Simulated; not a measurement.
# Monolayer NdI2: surface electronic structure, part 4 of 4

Wanted: the bands by layer, the work function or ionisation potential, and valence spectra of monolayer NdI2. Spin–orbit coupling is left out of the bands unless a step names it.

DFT, LDA+U, plane-wave PAW, default files, scalar-relativistic.

So far, work function, upper face (eV): step 3 (relaxing the atoms) 4.66; step 4 (bands by layer) 5.06; step 5 (before relaxation) 5.07; step 6 (maps in the surface zone) 5.06.

In doubt: a part-filled 4f shell, where there is one, can sit in one of many states, so energies may not be the lowest and differences between runs may mislead; derivatives with an open 4f shell can jump between states, which bears on forces and vibrations.

## (7) Other settings: scf.occupations.width = 0.1 and hamiltonian.hubbard

This step: DFT, LDA+U, plane-wave PAW, default files, scalar-relativistic; changed: scf.occupations.width = 0.1, hamiltonian.hubbard = {"sites": [{"species": "Nd", "l": "f", "u_eff": 1.0}], "double_counting": "amf"}.

Some settings are changed to see whether the read-outs move.

Input file input.yaml:

```yaml
crystal:
  lattice:
    - [3.884679952, 0.0, 0.0]
    - [0.0, 3.884679952, 0.0]
    - [0.0, 0.0, 18.7766212159]
  atoms:
    - { symbol: I, position: [0.0, 0.0, 0.5991838751] }
    - { symbol: Nd, position: [0.5, 0.5, 0.5], spin: 3.0 }
    - { symbol: I, position: [0.0, 0.0, 0.4008161249] }
magnetization:
  spin_polarized: true
kpoints:
  mp_grid: { grid: [10, 10, 1] }
scf:
  occupations: { method: fermi_dirac, width: 0.1 }
  n_extra_bands: 8
hamiltonian:
  xc: lda
  pseudopotentials: { kind: paw }
  hubbard: { sites: [{ species: Nd, l: f, u_eff: 1.0 }], double_counting: amf }
output:
  forces: true
  write_potential: true
  volumetric_format: []
  dos:
    projected: true
    de: 0.05
    e_range: [-30, 12]
    method: { smearing: { sigma: 0.15, scheme: gaussian } }
```

Run with:

```bash
> dft run input.yaml --threads 4 --pin off --max-ram 12288MiB --backend cpu --events-out ev --progress --plain --runs-dir out
```

Numbers of over 12 decimals in the logs are rounded to 6 here.

Log:

```text
[...]
Crystal: 3 atoms, lattice volume = 283.353 Å³
Basis set: ecut = 420 eV, 5607 PW (Γ)
Bands: 32, of which v1, the nominal top of the filled ones, is band 24 counted from 1 (23 counted from 0)
Symmetry: 16 space group operations
[...]
k-points: 21 of 100
[...]
Starting moments: Σ|m| = 3 μB on 1 of 3 sites
[...]
SCF iter   1: F=—  HF=-21860.258224 eV  |F-HF|=—  |Δ(HF+E_count)|=         —  Δρ=1.05e-1 (↑1.05e-1 ↓4.93e-2)  dr2=1.36e1  dr2_m=1.53e1  M=4.024 μB ∫|m|=4.605 μB  β_m=1.00  ethr=3.10e-3  ⟨swp⟩=7.9  Hψ=6488  notcnv=0
[...]
SCF iter  18: F=-21860.072848 eV  HF=-21860.072848 eV  |F-HF|=3.42e-10  |Δ(HF+E_count)|=   1.14e-9  Δρ=6.49e-7 (↑6.49e-7 ↓1.52e-7)  dr2=8.12e-10  dr2_m=3.06e-10  M=3.881 μB ∫|m|=3.986 μB  ethr=1.75e-11  ⟨swp⟩=6.7  Hψ=8075  notcnv=0
SCF 1 converged in 18 iterations: F = -21860.072848 eV  dr2 = 8.12e-10
[...]
Following the negative reading down, search 1: the free energy F (with its fill's electron-count term) along its direction. At the converged state itself: F - F(close) = -3.638e-12 eV
  point 1 (+, 4.0e-4 eV away): F - F(close) = -1.696e-4 eV
  point 2 (+, 1.6e-3 eV away): F - F(close) = -6.577e-4 eV
  point 3 (+, 6.4e-3 eV away): F - F(close) = -2.450e-3 eV
  point 4 (+, 2.6e-2 eV away): F - F(close) = -8.303e-3 eV
  point 5 (+, 1.0e-1 eV away): F - F(close) = -2.212e-2 eV
  point 6 (+, 4.1e-1 eV away): F - F(close) = -3.210e-2 eV
  point 7 (+, 1.6e0 eV away): F - F(close) = -6.767e-3 eV
  point 8 (-, 2.6e-2 eV away): F - F(close) = -1.313e-2 eV
  point 9 (-, 1.0e-1 eV away): F - F(close) = -4.978e-2 eV
  point 10 (-, 4.1e-1 eV away): F - F(close) = -8.063e-2 eV
  point 11 (-, 1.6e0 eV away): F - F(close) = +3.722e-1 eV
[...]
SCF iter  13: F=-21860.178500 eV  HF=-21860.178500 eV  |F-HF|=1.05e-9  |Δ(HF+E_count)|=   1.66e-9  Δρ=4.12e-7 (↑4.12e-7 ↓1.75e-7)  dr2=1.10e-9  dr2_m=9.94e-11  M=3.858 μB ∫|m|=3.955 μB  ethr=2.62e-11  ⟨swp⟩=6.8  Hψ=8152  notcnv=0
SCF 2 converged in 13 iterations: F = -21860.178500 eV  dr2 = 1.10e-9
The result is that of the SCF that stage 1 started: 0.11 eV lower in free energy than the state whose close was followed first; 18 iterations were spent on what was left
Symmetry: 8 space group operations
k-points: 36 of 100
[...]
SCF iter   6: F=-21860.211806 eV  HF=-21860.211806 eV  |F-HF|=1.90e-9  |Δ(HF+E_count)|=  2.55e-11  Δρ=4.93e-7 (↑4.93e-7 ↓2.80e-7)  dr2=1.88e-9  dr2_m=7.94e-11  M=3.870 μB ∫|m|=3.965 μB  ethr=3.76e-12  ⟨swp⟩=1.8  Hψ=7853  notcnv=0
SCF 3 converged in 6 iterations: F = -21860.211806 eV  dr2 = 1.88e-9
[...]
SCF iter   2: F=-21860.211806 eV  HF=-21860.211806 eV  |F-HF|=1.51e-9  |Δ(HF+E_count)|=  3.89e-10  Δρ=7.52e-7 (↑7.52e-7 ↓1.24e-7)  dr2=1.70e-9  dr2_m=3.53e-10  M=3.870 μB ∫|m|=3.965 μB  ethr=3.59e-12  ⟨swp⟩=8.3  Hψ=12799  notcnv=0
SCF 4 converged in 2 iterations: F = -21860.211806 eV  dr2 = 1.70e-9
Symmetry: 4 space group operations
[...]
SCF iter   7: F=-21860.222723 eV  HF=-21860.222723 eV  |F-HF|=7.23e-9  |Δ(HF+E_count)|=  1.27e-10  Δρ=5.76e-7 (↑5.76e-7 ↓5.32e-7)  dr2=8.03e-9  dr2_m=1.60e-10  M=3.873 μB ∫|m|=3.965 μB  ethr=1.61e-11  ⟨swp⟩=1.5  Hψ=7962  notcnv=0
SCF 5 converged in 7 iterations: F = -21860.222723 eV  dr2 = 8.03e-9
[...]
SCF iter   2: F=-21860.222723 eV  HF=-21860.222723 eV  |F-HF|=6.87e-9  |Δ(HF+E_count)|=  9.42e-10  Δρ=1.76e-6 (↑1.76e-6 ↓2.35e-7)  dr2=8.71e-9  dr2_m=2.18e-9  M=3.873 μB ∫|m|=3.965 μB  ethr=1.67e-11  ⟨swp⟩=9.2  Hψ=13341  notcnv=0
SCF 6 converged in 2 iterations: F = -21860.222723 eV  dr2 = 8.71e-9
Symmetry: 2 space group operations
k-points: 52 of 100
[...]
SCF iter   6: F=-21860.224152 eV  HF=-21860.224152 eV  |F-HF|=6.61e-9  |Δ(HF+E_count)|=  1.24e-10  Δρ=6.71e-7 (↑6.71e-7 ↓5.01e-7)  dr2=7.98e-9  dr2_m=2.14e-10  M=3.872 μB ∫|m|=3.964 μB  ethr=1.68e-11  ⟨swp⟩=1.3  Hψ=11225  notcnv=0
SCF 7 converged in 6 iterations: F = -21860.224152 eV  dr2 = 7.98e-9
[...]
SCF iter   2: F=-21860.224152 eV  HF=-21860.224152 eV  |F-HF|=1.02e-9  |Δ(HF+E_count)|=   1.83e-9  Δρ=3.60e-7 (↑3.60e-7 ↓3.13e-7)  dr2=1.24e-9  dr2_m=9.22e-11  M=3.872 μB ∫|m|=3.964 μB  ethr=1.66e-11  ⟨swp⟩=9.0  Hψ=18886  notcnv=0
SCF 8 converged in 2 iterations: F = -21860.224152 eV  dr2 = 1.24e-9
[...]
SCF iter   5: F=-21860.224152 eV  HF=-21860.224152 eV  |F-HF|=3.53e-10  |Δ(HF+E_count)|=   1.30e-8  Δρ=3.63e-7 (↑3.63e-7 ↓9.29e-8)  dr2=3.94e-10  dr2_m=8.99e-11  M=3.872 μB ∫|m|=3.964 μB  ethr=1.40e-10  ⟨swp⟩=1.3  Hψ=7126  notcnv=0
an SCF along what the orbitals of the run's state read of its open shells (or to have them read: on a GPU, or by another smearing), with 14 of the crystal's symmetry operations given up (52 k-points in place of 21), reached no lower state that the run goes on to. This is no proof of a minimum
k-points: 31 of 100
[...]
SCF iter   4: F=-21860.204400 eV  HF=-21860.204400 eV  |F-HF|=4.15e-8  |Δ(HF+E_count)|=   9.61e-7  Δρ=2.03e-6 (↑2.03e-6 ↓1.15e-6)  dr2=3.39e-8  dr2_m=1.55e-9  M=3.870 μB ∫|m|=3.965 μB  ethr=2.08e-10  ⟨swp⟩=3.2  Hψ=6176  notcnv=0
SCF 9 converged in 4 iterations: F = -21860.204400 eV  dr2 = 3.39e-8
an SCF from an earlier converged SCF that another search, or another magnetic order, replaced, along what its orbitals showed of its open shells (or to have them read), with 8 of the crystal's symmetry operations given up (31 k-points in place of 21), reached no lower state that the run goes on to. This is no proof of a minimum
[...]
SCF converged after 2 iterations
Stability not told: the SCF's own minimisation came to no verdict on its close; the lowest value that the minimisation read is 6.1e-3 (residual 1.1e-2): no lower mode is shown, and none is ruled out
Magnetization: 3.8716 μB (25.9358 up, 22.0642 down)
Absolute magnetization: 3.9649 μB (∫|ρ↑−ρ↓|, with the PAW one-centre terms)
[...]
Per-site moments (μB) at R_I (Å): [(-0.016076, 1.368958), (3.655073, 1.368958), (-0.016076, 1.368958)]
Free energy (F): -21860.224152 eV
[...]
Internal energy: -21860.124826 eV  (E = F + TS)
E sigma→0 (E₀):  -21860.174489 eV
Entropy (-TS):   -0.099326 eV (-33.109 meV/atom)
Fermi energy:    1.039266 eV
[...]
DFT+U double counting: amf (around mean field; hamiltonian.hubbard.double_counting)
--- Forces (eV/Å), atoms counted from 1 ---
  atom   1  I      0.01734425     0.01740295    -0.18127002
  atom   2  Nd     0.00000000     0.00000000     0.00000000
  atom   3  I     -0.01734425    -0.01740295     0.18127002
  max |Σ_I F_I| component: 0.00e0 eV/Å
--- Band table (eV; the first three rows and the last of 104) ---
  k-point 0 ↑: bands = [... 20 lower, -1.5919, -1.5647, -0.0221, 0.4809, 0.5357, 0.7693, 0.9674, 1.8256, ... 4 higher]
  k-point 1 ↑: bands = [... 20 lower, -1.7422, -1.6040, 0.1831, 0.4845, 0.5400, 0.7788, 0.9840, 1.8075, ... 4 higher]
  k-point 2 ↑: bands = [... 20 lower, -1.6771, -1.5982, 0.4372, 0.4904, 0.5552, 0.8542, 1.0240, 1.7863, ... 4 higher]
  k-point 51 ↓: bands = [... 20 lower, -3.4198, -1.3507, 2.0488, 3.1232, 3.1598, 3.2315, 3.4169, 3.4687, ... 4 higher]
Occupation matrices written to <dir>
```

Wall time 4.1 min (4 threads of Intel Xeon Platinum 8488C (Sapphire Rapids), shared host); peak memory 2.2 GiB.

Numbers from this step:

* free energy: -21860.2242 eV
* energy at zero smearing: -21860.1745 eV
* smearing term TS: 0.09933 eV
* Fermi energy: 1.039 eV
* magnetization: 3.872 μB
* absolute magnetization: 3.965 μB
* site moments: -0.01608, 3.655, -0.01608 μB
* symmetry operations: 2
* share of occupied states in no projected shell: 0.003 of the occupied states in the window
* DOS at the Fermi level: 3.303 states/eV/cell
* work function, upper face: 4.167 eV
* work function, lower face: 4.167 eV

This run's widths, added to any smearing of the DOS itself: Gaussian 0.2 eV, Lorentzian 0.2 eV plus 0.08 an eV of depth. The intensity by binding energy, zero at the Fermi level; values in % of the maximum within 13 eV:

| binding energy (eV) | 21.2 eV | 40.8 eV | 60 eV | 1486.7 eV | 5414.7 eV |
| --- | --- | --- | --- | --- | --- |
| 0.0 | 18.7 | 35.3 | 33.5 | 35.3 | 12.3 |
| 2.5 | 62.4 | 16.5 | 6.06 | 30.5 | 63.4 |
| 5.0 | 65.8 | 16.6 | 4.87 | 29.9 | 63.4 |
| 7.5 | 2.18 | 0.836 | 0.293 | 1.63 | 3.77 |
| 10.0 | 0.663 | 0.648 | 0.247 | 1.64 | 4.42 |
| 12.5 | - | 1.76 | 0.967 | 7.85 | 23.4 |
| 15.0 | - | 2.93 | 1.09 | 8.44 | 24.3 |
| 17.5 | - | 19.9 | 4.60 | 31.0 | 81.1 |
| 20.0 | - | 9.17 | 2.12 | 14.2 | 37.2 |

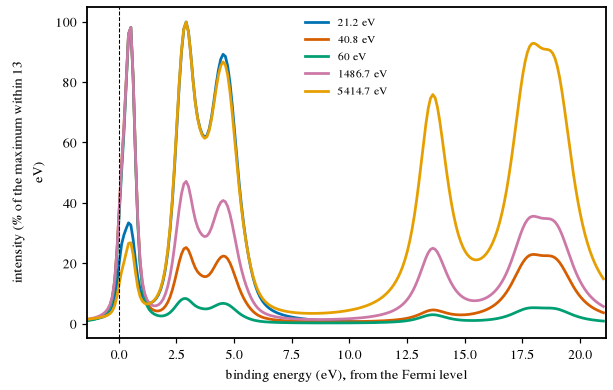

Intensity, plotted against binding energy.

Spectra as before, but with a recipe of its own (widths, and in some runs the light), which changes peak heights and what is resolved: Gaussian 0.2 eV, Lorentzian 0.2 eV plus 0.08 times the binding energy, unpolarised light, analyser at 54.7°, emission 45° from the normal, Fermi edge at 300 K; some photon energies differ too.

Side by side:

| quantity | this run | base run | difference |
| --- | --- | --- | --- |
| work function, upper face (eV) | 4.1671 | 5.0634 | -0.896 |
| work function, lower face (eV) | 4.1671 | 5.0634 | -0.896 |
| DOS at the Fermi level (states/eV/cell) | 3.3034 | 0.2387 | 3.06 |

The two runs differ clearly in the work function, upper face: 4.17 eV against 5.06 eV.

The work function move by 0.90 eV at most against the base run.

## (8) Outcome

```json
{"work function": "5.06 eV"}
```

The Fermi level of monolayer NdI2 lies 5.06 eV below the vacuum. At 21.2 eV the valence spectrum has its highest listed peaks within 10.8 eV at 0.5 eV (Nd 4f), 2.0 eV (I 5p) and 3.7 eV (I 5p). At 1486.7 eV the valence spectrum has its highest listed peaks within 13 eV at 0.5 eV (Nd 4f), 2.0 eV (I 5p), 3.7 eV (I 5p) and 12.7 eV (I 5s). The shell named is the one with most of the intensity, cross sections included, not always the one with most states there. With the starting positions, the work function stays within 0.02 eV. The state is magnetic, reached from one typed start. The structure comes from a computed Materials Project entry, not from a measurement. The in-plane lattice is the parent's, not this functional's own. Band theory can't give the multiplets or the screened and unscreened peaks that open f shells show in photoemission, so the f part is a rough guide. Small or evenly spaced maxima in the DOS and spectra can be ripples of the k-mesh. Spin–orbit coupling is left out, which matters for the heavy atoms here.

[Logs are printed without paths, hosts, clocks, repeated set-up lines and the standing remarks that a program may print on its own settings, such as how far it seeks lower states.]

[Hosts, paths, dates, database ids (printed as entryN), source tags and the programs' standing remarks are cut or masked in the printed files.]

[Maps of the electrostatic potential energy from the program leave out the sawtooth potential of an applied field or a dipole correction, so their vacuum need not be flat; work functions include it.]
